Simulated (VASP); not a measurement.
# Born-charge calculation, with input and output: C (part 1 of 2)

- system: C (C2/m, 2 atoms in the cell)
- method: Kohn-Sham DFT of a periodic cell, LDA, VASP PAW LDA potentials, recommended, no spin polarisation (VASP 6.6.1)

The structure derives from a Materials Project entry.

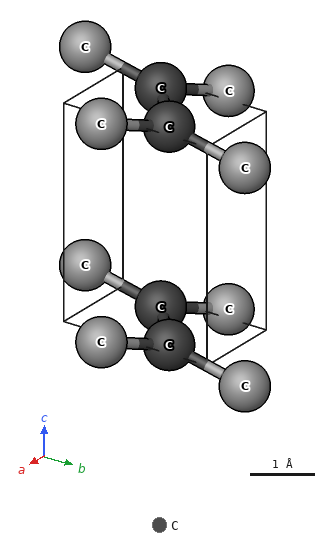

The structure (ball-and-stick view of the reduced cell, seen slightly off an axis; neighbours outside the cell are drawn fainter). Near neighbours in the crystal (not all of them lie inside the picture): C has 3 C at 1.41 Å.

INCAR
```
SYSTEM = C
PREC = Accurate ; ENCUT = 600
EDIFF = 1E-8 ; ISMEAR = 0
SIGMA = 0.02 ; LREAL = .FALSE.
LASPH = .TRUE. ; NELM = 100
ALGO = Fast ; ISIF = 2
LWAVE = .FALSE. ; LCHARG = .FALSE.
GGA = CA ; LEPSILON = .TRUE.
IBRION = 8 ; NSW = 1
```

KPOINTS
```
Automatic mesh
0
G
  16 16 10
  0 0 0
```

POSCAR
```
C
1.0
    2.1184700000     -1.2228300000     -0.0037000000
    2.1184700000      1.2228300000     -0.0037000000
   -1.3793800000      0.0000000000      3.3014600000
C
2
Direct
    0.8334100000      0.8334100000      0.0001800000
    0.1665900000      0.1665900000      0.9998200000
```

Command:
```bash
cat potpaw_LDA.64/C/POTCAR > POTCAR
mpirun -np 1 vasp_std > vasp.out
```

OSZICAR
```
N       E                     dE             d eps       ncg     rms          rms(c)
DAV:   1     0.160064648216E-01    0.16006E-01   -0.47227E+03 11200   0.101E+03
DAV:   2    -0.214062166012E+02   -0.21422E+02   -0.20431E+02 16664   0.121E+02
DAV:   3    -0.216659944400E+02   -0.25978E+00   -0.25978E+00 13480   0.158E+01
DAV:   4    -0.216669401637E+02   -0.94572E-03   -0.94572E-03 18280   0.965E-01
DAV:   5    -0.216669407860E+02   -0.62227E-06   -0.62227E-06 13528   0.155E-02    0.664E+00
RMM:   6    -0.205635091491E+02    0.11034E+01   -0.71970E-01 11040   0.691E+00    0.377E+00
RMM:   7    -0.202275997356E+02    0.33591E+00   -0.10512E+00 11043   0.875E+00    0.945E-01
RMM:   8    -0.202330840271E+02   -0.54843E-02   -0.66230E-02 11040   0.263E+00    0.297E-01
RMM:   9    -0.202298184217E+02    0.32656E-02   -0.16305E-02 11040   0.127E+00    0.418E-02
RMM:  10    -0.202300869000E+02   -0.26848E-03   -0.24516E-03 11041   0.566E-01    0.191E-02
[... 119 further cycles ...]
RMM:   2    -0.121405672407E+00   -0.53997E-03   -0.12428E-03 16736   0.335E-01    0.198E-01
RMM:   3    -0.121253862376E+00    0.15181E-03   -0.48629E-04 15733   0.182E-01    0.102E-01
RMM:   4    -0.121567174085E+00   -0.31331E-03   -0.26500E-04 16442   0.136E-01    0.212E-02
RMM:   5    -0.121434798492E+00    0.13238E-03   -0.83646E-06 18080   0.250E-02    0.201E-03
RMM:   6    -0.121435341467E+00   -0.54297E-06   -0.18043E-07 18939   0.360E-03    0.706E-04
RMM:   7    -0.121425405697E+00    0.99358E-05   -0.26424E-08 17516   0.116E-03    0.784E-05
RMM:   8    -0.121426326940E+00   -0.92124E-06   -0.11143E-08 19454   0.282E-04    0.355E-05
RMM:   9    -0.121426230767E+00    0.96173E-07   -0.11254E-08 19900   0.155E-04    0.633E-06
RMM:  10    -0.121426156405E+00    0.74362E-07   -0.87751E-09 20887   0.115E-04    0.184E-06
RMM:  11    -0.121426149137E+00    0.72673E-08    0.21435E-09 21106   0.108E-04    0.473E-07
 Linear response finished
```

Parts of OUTCAR
```
SYSTEM = C
   PREC = Accurate
   ENCUT = 600
   EDIFF = 1E-8
   ISMEAR = 0
   LREAL = .FALSE.
   LASPH = .TRUE.
   NELM = 100
   ISIF = 2
   GGA = CA
   LEPSILON = .TRUE.
   IBRION = 8
   NSW = 1

 ion  position               nearest neighbor table
   1  0.833  0.833  0.000-   2 1.41   2 1.41   2 1.41
   2  0.167  0.167  1.000-   1 1.41   1 1.41   1 1.41

  LATTYP: Found a base centered monoclinic cell.
 ALAT       =     4.2369464622
 B/A-ratio  =     0.5772223043
 C/A-ratio  =     0.8444841193
 COS(beta)  =    -0.3871243343

  Lattice vectors:

 A1 = (   2.1184700000,  -1.2228300000,  -0.0037000000)
 A2 = (   2.1184700000,   1.2228300000,  -0.0037000000)
 A3 = (  -1.3793800000,   0.0000000000,   3.3014600000)

Analysis of symmetry for initial positions (statically):
=====================================================================
 Subroutine PRICEL returns:
 Original cell was already a primitive cell.

 Routine SETGRP: Setting up the symmetry group for a
 base centered monoclinic supercell.

 Subroutine GETGRP returns: Found  4 space group operations
 (whereof  4 operations were pure point group operations)
 out of a pool of  4 trial point group operations.

The static configuration has the point symmetry C_2h.

Analysis of symmetry for dynamics (positions and initial velocities):
=====================================================================
 Subroutine PRICEL returns:
 Original cell was already a primitive cell.

 Routine SETGRP: Setting up the symmetry group for a
 base centered monoclinic supercell.

 Subroutine GETGRP returns: Found  4 space group operations
 (whereof  4 operations were pure point group operations)
 out of a pool of  4 trial point group operations.

The dynamic configuration has the point symmetry C_2h.

 Subroutine INISYM returns: Found  4 space group operations
 (whereof  4 operations are pure point group operations),
 and found     1 'primitive' translations

----------------------------------------------------------------------------------------

                                     Primitive cell

  volume of cell :      17.0926

  direct lattice vectors                    reciprocal lattice vectors
     2.118470000 -1.222830000 -0.003700000     0.236191746 -0.408887580  0.098683058
     2.118470000  1.222830000 -0.003700000     0.236191746  0.408887580  0.098683058
    -1.379380000  0.000000000  3.301460000     0.000529408  0.000000000  0.303117486

  length of vectors
     2.446066647  2.446066647  3.578034002     0.482404333  0.482404333  0.303117948

  position of ions in fractional coordinates (direct lattice)
     0.833410000  0.833410000  0.000180000
     0.166590000  0.166590000  0.999820000

  ion indices of the primitive-cell ions
   primitive index   ion index
                 1           1
                 2           2

----------------------------------------------------------------------------------------

 KPOINTS: Automatic mesh

Automatic generation of k-mesh.
 Grid dimensions read from file:
 generate k-points for:   16   16   10

 Generating k-lattice:

  Cartesian coordinates                     Fractional coordinates (reciprocal lattice)
     0.014761984 -0.025555474  0.006167691     0.062500000 -0.000000000 -0.000000000
     0.014761984  0.025555474  0.006167691    -0.000000000  0.062500000 -0.000000000
     0.000052941  0.000000000  0.030311749     0.000000000  0.000000000  0.100000000

  Length of vectors
     0.030150271  0.030150271  0.030311795

  Shift w.r.t. Gamma in fractional coordinates (k-lattice)
     0.000000000  0.000000000  0.000000000

 Subroutine IBZKPT returns following result:
 ===========================================

 Found    690 irreducible k-points:

 Following reciprocal coordinates:
            Coordinates               Weight
  0.000000  0.000000  0.000000      1.000000
  0.062500 -0.000000  0.000000      4.000000
  0.125000 -0.000000  0.000000      4.000000
  0.187500 -0.000000  0.000000      4.000000
  0.250000 -0.000000  0.000000      4.000000
  0.312500 -0.000000  0.000000      4.000000
  0.375000 -0.000000  0.000000      4.000000
  0.437500  0.000000  0.000000      4.000000
  0.500000 -0.000000  0.000000      2.000000
  0.062500  0.062500  0.000000      2.000000
  0.125000  0.062500  0.000000      4.000000
  0.187500  0.062500  0.000000      4.000000
  0.250000  0.062500  0.000000      4.000000
  0.312500  0.062500  0.000000      4.000000
  0.375000  0.062500  0.000000      4.000000
  0.437500  0.062500 -0.000000      4.000000
  0.500000  0.062500  0.000000      4.000000
 -0.437500  0.062500  0.000000      4.000000
 -0.375000  0.062500 -0.000000      4.000000
 -0.312500  0.062500  0.000000      4.000000
 -0.250000  0.062500 -0.000000      4.000000
 -0.187500  0.062500 -0.000000      4.000000
 -0.125000  0.062500 -0.000000      4.000000
 -0.062500  0.062500  0.000000      2.000000
 [... further k-points ...]
   k-points           NKPTS =    690   k-points in BZ     NKDIM =    690   number of bands    NBANDS=      8
   number of dos      NEDOS =    301   number of ions     NIONS =      2
   total plane-waves  NPLWV =  12000
   dimension x,y,z NGX =    20 NGY =   20 NGZ =   30
   dimension x,y,z NGXF=    40 NGYF=   40 NGZF=   60
   ions per type =               2
   NGX,Y,Z   is equivalent  to a cutoff of  13.59, 13.59, 13.94 a.u.
   NGXF,Y,Z  is equivalent  to a cutoff of  27.19, 27.19, 27.88 a.u.
 SYSTEM =  C
   PREC   = accura    normal or accurate (medium, high low for compatibility)
   ISTART =      0    job   : 0-new  1-cont  2-samecut
   ICHARG =      2    charge: 1-file 2-atom 10-const
   ISPIN  =      1    spin polarized calculation?
   LNONCOLLINEAR =      F non collinear calculations
   LSORBIT =      F    spin-orbit coupling
   LASPH  =      T    aspherical Exc in radial PAW
   ENCUT  =  600.0 eV  44.10 Ry    6.64 a.u.   4.89  4.89  7.15*2*pi/ulx,y,z
   NELM   =    100;   NELMIN=  2; NELMDL= -5     # of ELM steps
   EDIFF  = 0.1E-07   stopping-criterion for ELM
   LREAL  =      F    real-space projection
   EDIFFG = 0.1E-06   stopping-criterion for IOM
   NSW    =      1    number of steps for IOM
   IBRION =      8    ionic relax: 0-MD 1-quasi-New 2-CG
   NFREE  =      0    steps in history (QN), initial steepest desc. (CG)
   ISIF   =      2    stress and relaxation
   ISYM   =      2    0-nonsym 1-usesym 2-fastsym
   POTIM  = 0.5000    time-step for ionic-motion
   TEBEG  =    0.0;   TEEND  =   0.0 temperature during run
   PSTRESS=    0.0 pullay stress
   NELECT =       8.0000    total number of electrons
   NUPDOWN=      -1.0000    fix difference up-down
   EMIN   =  10.00;   EMAX   =-10.00  energy-range for DOS
   EFERMI =   0.00;   METHOD = LEGACY
   ISMEAR =     0;   SIGMA  =   0.02  broadening in eV -4-tet -1-fermi 0-gaus
   EFERMI_NEDOS =   21; number of points for ismear=-14 and -15
   IALGO  =     68    algorithm
   IMIX   =      4    mixing-type and parameters
     AMIX     =   0.40;   BMIX     =  1.00
     AMIX_MAG =   1.60;   BMIX_MAG =  1.00
  volume/ion in A,a.u.               =       8.55        57.67
  Fermi-wavevector in a.u.,A,eV,Ry     =   1.271069  2.401972 21.981785  1.615616
  Thomas-Fermi vector in A             =   2.404022
   LORBIT       =      0    0 simple, 1 ext, 2 COOP (PROOUT), +10 PAW based schemes
   GGA     = CA    functional components
   LHFCALC =     F    Hartree Fock is set to
   AEXX    =    0.0000 exact exchange contribution
   IVDW    =     0    specifies the selected vdW correction
   LEPSILON=     T    determine dielectric tensor
   LRPA    =     F    only Hartree local field effects (RPA)
 non-spin polarized calculation
 RMM-DIIS sequential band-by-band and
 Gauss-broadening in eV      SIGMA  =   0.02
  energy-cutoff  :      600.00
  volume of cell :       17.09
 maximum number of plane-waves:       583
   NGX =  9   NGY =  9   NGZ = 15

--------------------------------------- Ionic step        1  -------------------------------------------

 number of electron       8.0000000 magnetization

 E-fermi :   4.9384     XC(G=0): -10.9099     alpha+bet :-11.9275

 val. band max:        4.7421321128   @ k =  -0.3125   0.3125   0.0000
 cond. band min:       5.0989205917   @ k =  -0.3125   0.3750   0.3000
 fundamental gap:      0.3567884788
 Fermi energy:         4.9384100456

 k-point     1 :       0.0000    0.0000    0.0000
  band No.  band energies     occupation
      1     -14.7901      2.00000
      2      -1.7485      2.00000
      3       1.8705      2.00000
      4       1.8746      2.00000
      5       8.7961      0.00000
      6      13.3345      0.00000
      7      13.3396      0.00000
      8      16.3766      0.00000

 k-point     2 :       0.0625   -0.0000    0.0000
  band No.  band energies     occupation
      1     -14.6946      2.00000
      2      -1.6522      2.00000
      3       1.5058      2.00000
      4       1.6722      2.00000
      5       8.9314      0.00000
      6      13.3937      0.00000
      7      13.7417      0.00000
      8      16.0431      0.00000

 k-point     3 :       0.1250   -0.0000    0.0000
  band No.  band energies     occupation
      1     -14.4087      2.00000
      2      -1.3643      2.00000
      3       0.5104      2.00000
      4       1.1578      2.00000
      5       9.3370      0.00000
      6      13.4705      0.00000
      7      14.8614      0.00000
      8      15.1201      0.00000

 k-point     4 :       0.1875   -0.0000    0.0000
  band No.  band energies     occupation
      1     -13.9347      2.00000
      2      -0.9014      2.00000
      3      -0.8760      2.00000
      4       0.4966      2.00000
      5      10.0077      0.00000
      6      13.4053      0.00000
      7      13.8117      0.00000
      8      16.5080      0.00000

 k-point     5 :       0.2500   -0.0000    0.0000
  band No.  band energies     occupation
      1     -13.2760      2.00000
      2      -2.4928      2.00000
      3      -0.2312      2.00000
      4      -0.1687      2.00000
      5      10.9148      0.00000
      6      12.1654      0.00000
      7      13.3466      0.00000
      8      18.4948      0.00000

 [... the levels of 18 k-points are left out ...]
```

The VASP run behind this (2 atoms in its input) took 9.2 min of wall time on one MPI rank of Intel Xeon 6975P-C (Granite Rapids). The host was shared with other jobs.
